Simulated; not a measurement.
Single-point calculation of InGaP2

The run: single-point calculation of InGaP2 (R3m, 12 atoms in the cell). Method and program: DFT, PBE, dispersion d3bjatm, plane waves, PAW, no spin polarisation.

The structure derives from a Materials Project entry.

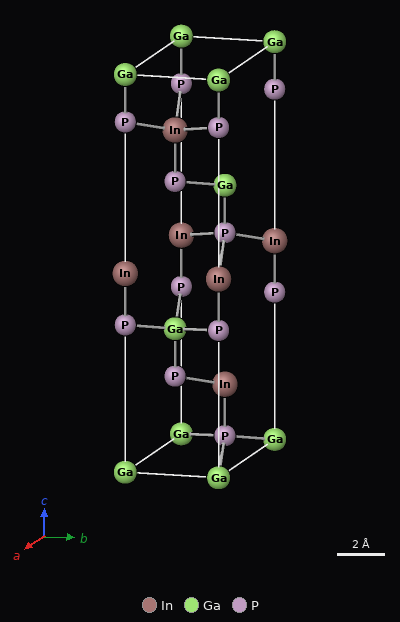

Fig. 1: The input geometry (ball-and-stick view of the cell of the calculation, seen at an oblique angle). Near neighbours in the crystal (not all of them lie inside the picture): In has 4 P at 2.53 to 2.58 Å; Ga has 4 P at 2.38 to 2.45 Å; P has 1 Ga at 2.38 Å and 3 In at 2.53 Å; P has 3 Ga at 2.45 Å and 1 In at 2.58 Å.

Input:
```yaml
crystal:
  lattice:
    - [4.053336542, 0.0, 0.0]
    - [-2.026668271, 3.5102924155, 0.0]
    - [0.0, 0.0, 19.9359816156]
  atoms:
    - { symbol: In, position: [0.3333333333, 0.6666666667, 0.166141305] }
    - { symbol: In, position: [0.0, 0.0, 0.4994746383] }
    - { symbol: In, position: [0.6666666667, 0.3333333333, 0.8328079716] }
    - { symbol: Ga, position: [0.6666666667, 0.3333333333, 0.3331140022] }
    - { symbol: Ga, position: [0.3333333333, 0.6666666667, 0.6664473355] }
    - { symbol: Ga, position: [0.0, 0.0, 0.9997806689] }
    - { symbol: P, position: [0.6666666667, 0.3333333333, 0.2138424122] }
    - { symbol: P, position: [0.3333333333, 0.6666666667, 0.0369032806] }
    - { symbol: P, position: [0.3333333333, 0.6666666667, 0.5471757455] }
    - { symbol: P, position: [0.0, 0.0, 0.370236614] }
    - { symbol: P, position: [0.0, 0.0, 0.8805090789] }
    - { symbol: P, position: [0.6666666667, 0.3333333333, 0.7035699473] }
basis:
  ecutwfc: 420
kpoints:
  mp_grid: { grid: [12, 12, 2] }
hamiltonian:
  xc: pbe
  dispersion: d3bjatm
scf:
  occupations: { method: gaussian, width: 0.02 }
output:
  forces: true
  eigenvalues: true
  stress: true
```

Run as:
```bash
dft run input.yaml --threads 1 --pin off --max-ram 2560MiB --backend cpu --events-out ev --progress --plain --runs-dir out
```

Output:
```
Engine: dft, aarch64-unknown-linux-gnu
Pseudopotentials: kind: paw
Pseudopotential: In, paw, valence charge 13, recommended cutoff 420 eV (normal), In.paw
Pseudopotential: Ga, paw, valence charge 13, recommended cutoff 420 eV (normal), Ga.paw
Pseudopotential: P, paw, valence charge 5, recommended cutoff 420 eV (normal), P.paw
Functional definition: PBE
  parameter kappa = 0.804
  parameter beta = 0.06672455060314922
  exchange = pbe_x(kappa = kappa, mu = beta*pi^2/3)
  correlation = pbe_c(beta = beta)
Crystal: 12 atoms, lattice volume = 283.657 Å³
Basis set: ecut = 420 eV, 5539 PW (Γ), exchange–correlation on 60×60×270 points (8 copies of the dense FFT grid, shifted against one another)
Bands: 66, of which v1, the nominal top of the filled ones, is band 54 counted from 1 (53 counted from 0)
Symmetry: 18 space group operations
Space group: R3m (ITA 160), of the structure as read, at distance tolerance 6.6e-5 Å
k-points: 38 of 288 (time reversal used)
Non-local potential: In, projectors of the file, l = 0: 2, l = 1: 2, l = 2: 2, l = 3: 2
Non-local potential: Ga, projectors of the file, l = 0: 2, l = 1: 2, l = 2: 3, l = 3: 1
Non-local potential: P, projectors of the file, l = 0: 2, l = 1: 2, l = 2: 2
PAW form: soft (Blöchl's): semilocal exchange-correlation on the pseudo side does not see the compensation charge
PAW one-centre angular grid: In, 590 points (default); XC on 64 Gauss nodes
PAW one-centre angular grid: Ga, 590 points (default); XC on 64 Gauss nodes
PAW one-centre angular grid: P, 110 points (default); XC on 64 Gauss nodes
Initial density: superposition of atomic densities (neutral atoms: chi_scale 0, normalization atom), corrected by the library's trained network
Initial wavefunctions: pseudopotential atomic-orbital guess
Functional: x = pbe(κ = 0.804, μ = 0.2195149727645171), c = pbe(β = 0.06672455060314922)
SCF iter   1: F=—  HF=-32683.713822 eV  |F-HF|=—  |Δ(HF+E_count)|=         —  Δρ=1.66e-3  dr2=2.02e-2  ethr=1.77e-3  ⟨swp⟩=8.4  Hψ=11199  notcnv=0  defer=2
preconditioner: auto → Resta (q_TF=auto, 2.323 Å⁻¹)  ε∞=3.9  [insulator: Δε(μ)=0.563 eV  Ē_g=13.431 eV  σ=0.020 eV  W_gap=1.00  n_scr=68 (ndim 8)  ℏωp=22.9 eV  f_vac=0.021  D(μ)=0.00/eV (n_scr^D=0)  ε∞_Penn≈3.9]
SCF iter   2: F=—  HF=-32683.703090 eV  |F-HF|=—  |Δ(HF+E_count)|=   1.07e-2  Δρ=8.90e-4  dr2=4.07e-3  ethr=1.87e-5  ⟨swp⟩=2.9  Hψ=5524  notcnv=0  defer=172
SCF iter   3: F=—  HF=-32683.702816 eV  |F-HF|=—  |Δ(HF+E_count)|=   2.74e-4  Δρ=4.49e-4  dr2=7.37e-4  ethr=3.76e-6  ⟨swp⟩=2.0  Hψ=4612  notcnv=0  defer=58
automatic band count: iteration 3 solves 63 bands in place of 66: the levels show a gap, and the empty bands left out lie too high to hold charge; the band table lists the bands solved (type scf.n_extra_bands for more)
SCF iter   4: F=—  HF=-32683.702707 eV  |F-HF|=—  |Δ(HF+E_count)|=   1.09e-4  Δρ=1.79e-4  dr2=1.54e-4  ethr=6.83e-7  ⟨swp⟩=2.0  Hψ=4359  notcnv=0  defer=58
SCF iter   5: F=—  HF=-32683.702848 eV  |F-HF|=—  |Δ(HF+E_count)|=   1.41e-4  Δρ=5.80e-5  dr2=1.48e-5  ethr=1.43e-7  ⟨swp⟩=2.1  Hψ=3403  notcnv=0  defer=58
SCF iter   6: F=—  HF=-32683.702926 eV  |F-HF|=—  |Δ(HF+E_count)|=   7.88e-5  Δρ=1.56e-5  dr2=8.05e-7  ethr=1.37e-8  ⟨swp⟩=2.0  Hψ=4388  notcnv=0  defer=58
SCF iter   7: F=-32683.702928 eV  HF=-32683.702928 eV  |F-HF|=2.07e-8  |Δ(HF+E_count)|=   1.62e-6  Δρ=3.09e-6  dr2=3.50e-8  ethr=9.26e-11  ⟨swp⟩=9.1  Hψ=11801  notcnv=0
SCF 1 converged in 7 iterations: F = -32683.702928 eV  dr2 = 3.50e-8
  greatest PAW one-centre occupation: 0.994 electrons in one spin orbital (limit 2), on the Ga atom at site 5 (counted from 0), in its partial waves of l = 2
SCF converged after 7 iterations
Free energy (F): -32683.702928 eV
Harris-Foulkes:  -32683.702928 eV  (|F-HF|=2.07e-8)
Internal energy: -32683.702928 eV  (E = F + TS)
E sigma→0 (E₀):  -32683.702928 eV
Fermi energy:    6.907314 eV
--- Per-component energies (eV) ---
  E_band       = -375.520522
  E_kinetic    = 1492.229503
  E_local      = -10998.076571  (includes V_loc(G=0)·N_el)
  E_nonlocal   = 2581.054448
  E_hartree    = 4789.074301
  E_xc         = -1218.257039
  E_vxc        = -831.551318  (∫ρ·V_xc dr)
  E_paw        = -21852.384828  (= ΣΔE_a)
  E_vpaw       = -2197.321889  (= ΣTr[D̂ρ^β])
  E_aug_tail   = -0.000235  (compensation charges beyond the density's cutoff)
  E_ewald      = -7473.907623
  E_disp       = -3.434885  (pairwise vdW)
  E_smearing   = -0.000000  (= −TS)
  E_closure    = -0.000000  (closes the sum)
  Σ components = -32683.702928   (vs F -32683.702928, Δ=0.00e0)
--- Forces (eV/Å), atoms counted from 1 ---
  atom   1  In     0.00000000    -0.00000000     0.00125406
  atom   2  In    -0.00000000    -0.00000000     0.00125406
  atom   3  In    -0.00000000    -0.00000000     0.00125406
  atom   4  Ga    -0.00000000    -0.00000000    -0.00132235
  atom   5  Ga    -0.00000000    -0.00000000    -0.00132235
  atom   6  Ga    -0.00000000    -0.00000000    -0.00132235
  atom   7  P     -0.00000000     0.00000000     0.00440118
  atom   8  P     -0.00000000     0.00000000    -0.00431223
  atom   9  P      0.00000000     0.00000000     0.00440118
  atom  10  P     -0.00000000     0.00000000    -0.00431223
  atom  11  P     -0.00000000     0.00000000     0.00440118
  atom  12  P      0.00000000     0.00000000    -0.00431223
  max |Σ_I F_I| component: 6.20e-5 eV/Å
--- Stress (GPa, compression-positive) ---
       -2.059879       0.000000      -0.000000
        0.000000      -2.059879       0.000000
       -0.000000       0.000000      -2.053861
  P = ⅓ Tr σ = -2.0579 GPa (-20.579 kbar)
--- Band table (eV; the first three rows and the last of 38) ---
  k-point 0: bands = ["-8.0538", "-8.0522", "-8.0522", "-7.9969", "-7.9969", "-7.9964", "-7.9964", "-7.9964", "-7.9964", "-7.9387", "-7.9387", "-7.9382", "-7.9382", "-7.9382", "-7.9382", "-7.5757", "-7.5757", "-7.5715", "-7.5159", "-7.5159", "-7.5159", "-7.5159", "-7.5150", "-7.5150", "-7.3766", "-7.3766", "-7.3766", "-7.3766", "-7.3763", "-7.3763", "-5.1601", "-4.8612", "-4.8612", "-3.9850", "-3.9850", "-3.3771", "0.5500", "1.7513", "1.7513", "4.2328", "4.2328", "5.4761", "5.4761", "5.6154", "5.6154", "5.6154", "5.6154", "6.3783", "6.3783", "6.3783", "6.3783", "6.4395", "6.6401", "6.6401", "7.1740", "7.7322", "7.7322", "8.2490", "8.9123", "8.9123", "10.4466", "10.4466", "10.5159"]
  k-point 1: bands = ["-8.0533", "-8.0533", "-8.0517", "-7.9968", "-7.9968", "-7.9968", "-7.9968", "-7.9962", "-7.9962", "-7.9385", "-7.9385", "-7.9385", "-7.9385", "-7.9381", "-7.9381", "-7.5771", "-7.5729", "-7.5729", "-7.5161", "-7.5161", "-7.5153", "-7.5153", "-7.5153", "-7.5153", "-7.3767", "-7.3767", "-7.3764", "-7.3764", "-7.3764", "-7.3764", "-5.0826", "-5.0826", "-4.6219", "-4.3098", "-3.5686", "-3.5686", "0.8906", "0.8906", "2.7558", "3.0850", "5.5158", "5.5158", "5.5158", "5.5158", "5.5405", "5.5405", "5.6841", "5.6841", "6.2722", "6.2722", "6.5576", "6.5576", "6.5576", "6.5576", "7.5618", "7.5618", "7.7772", "8.5466", "8.5466", "8.9782", "10.5582", "10.5582", "10.5640"]
  k-point 2: bands = ["-8.0532", "-8.0519", "-8.0518", "-7.9991", "-7.9987", "-7.9986", "-7.9952", "-7.9948", "-7.9947", "-7.9394", "-7.9392", "-7.9390", "-7.9385", "-7.9382", "-7.9380", "-7.5783", "-7.5781", "-7.5734", "-7.5164", "-7.5160", "-7.5156", "-7.5113", "-7.5110", "-7.5104", "-7.3793", "-7.3791", "-7.3789", "-7.3761", "-7.3759", "-7.3758", "-5.0887", "-4.7931", "-4.7927", "-3.9233", "-3.9225", "-3.3224", "0.5845", "1.7543", "1.7570", "4.0893", "4.1186", "4.9103", "5.0508", "5.2576", "5.3759", "5.4002", "5.5773", "5.8590", "5.8845", "6.1163", "6.1761", "6.4062", "6.4438", "6.5130", "7.8244", "8.2085", "8.2299", "8.6772", "9.2473", "9.3066", "10.2038", "10.3894", "10.5542"]
  k-point 37: bands = ["-8.0481", "-8.0481", "-8.0481", "-8.0263", "-8.0263", "-8.0263", "-7.9781", "-7.9781", "-7.9781", "-7.9426", "-7.9426", "-7.9426", "-7.9401", "-7.9401", "-7.9401", "-7.6382", "-7.6382", "-7.6382", "-7.4749", "-7.4749", "-7.4749", "-7.4712", "-7.4712", "-7.4712", "-7.3839", "-7.3839", "-7.3839", "-7.3812", "-7.3812", "-7.3812", "-2.9445", "-2.9445", "-2.9445", "-2.7797", "-2.7797", "-2.7797", "0.4866", "0.4866", "0.4866", "1.1483", "1.1483", "1.1483", "3.0718", "3.0718", "3.0718", "3.3214", "3.3214", "3.3214", "4.5186", "4.5186", "4.5186", "4.7479", "4.7479", "4.7479", "9.4299", "9.4299", "9.4299", "9.5206", "9.5206", "9.5206", "11.3990", "11.3990", "11.3990"]
```

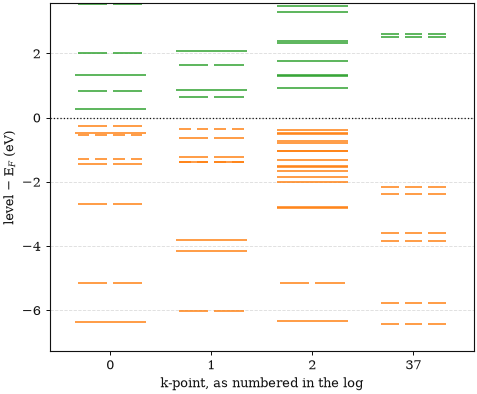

Fig. 2: Kohn–Sham levels near the Fermi level (dotted) at the few k-points that the log prints; levels within 0.02 eV of each other stand side by side. Among these points the highest filled and lowest empty levels are 0.53 eV apart, which is the gap on the mesh.

Summary:

- outcome: converged
- space group (tolerance 0.01 Å): R3m (160)
- electrons treated: 108
- free energy: −32683.7029 eV
- Fermi energy: 6.907 eV
- gap on the k-point mesh: 0.53 eV
- pressure: −2.06 GPa
- largest force (length of the vector): 0.004 eV/Å
- hardware: 1 thread of Arm Neoverse V1, 24 GiB of memory available, shared host
- wall time: 74 s
- peak memory: 0.78 GiB

Remarks:

Settings chosen away from the usual ones: hamiltonian.dispersion set to d3bjatm.
